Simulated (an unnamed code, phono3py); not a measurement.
# Lattice thermal conductivity of NaCl from first principles

NaCl (space group Fm3̄m, No. 225), with a = 5.602 Å. PBEsol force constants from the unnamed code, conductivity by phono3py, at the computed lattice constants; third-order terms from a 3 × 3 × 3 supercell, between atoms up to 5.0 Å apart, 19 × 19 × 19 phonon wavevectors.

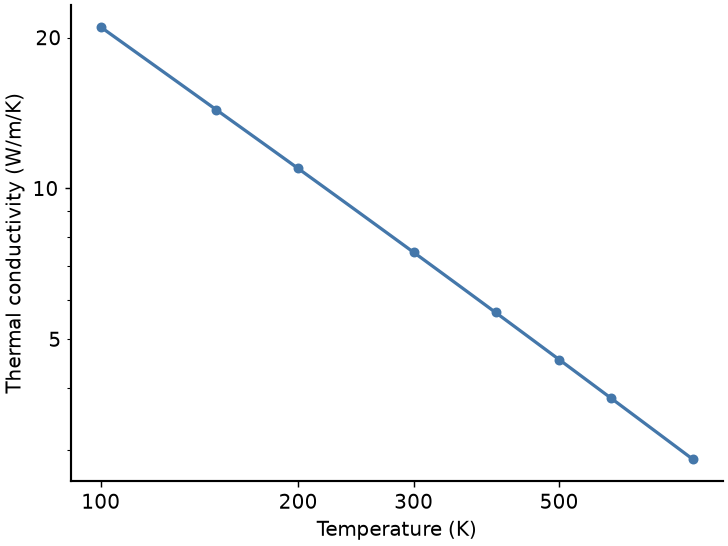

At 300 K the lattice conducts 7.5 W/m/K. From 300 K up the conductivity falls as T to the power −0.97, close to the 1/T that scattering between three phonons gives. Three-phonon scattering and scattering by natural isotopes are included in the relaxation-time approximation, which counts normal processes as resistive and so tends to lie low. Four-phonon processes, which would lower the values, aren't included, nor are surfaces and defects, which limit real samples at low temperature.

Measured cost of the runs behind these results (PBEsol, NaCl, 2 atoms in the unit cell, third-order supercell 3×3×3, dense mesh 19×19×19), all on 4 threads of Arm Neoverse V1, shared host:

| program | run | k-mesh | cutoff | q-mesh | supercell | wall time |
| --- | --- | --- | --- | --- | --- | --- |
| unnamed code | finite-displacement phonons and thermal conductivity | 6×6×6 | 420 eV | 6×6×6 | – | 31 min |
| phono3py | three-phonon scattering from given force constants | – | – | – | 6×6×6 | 48 s |
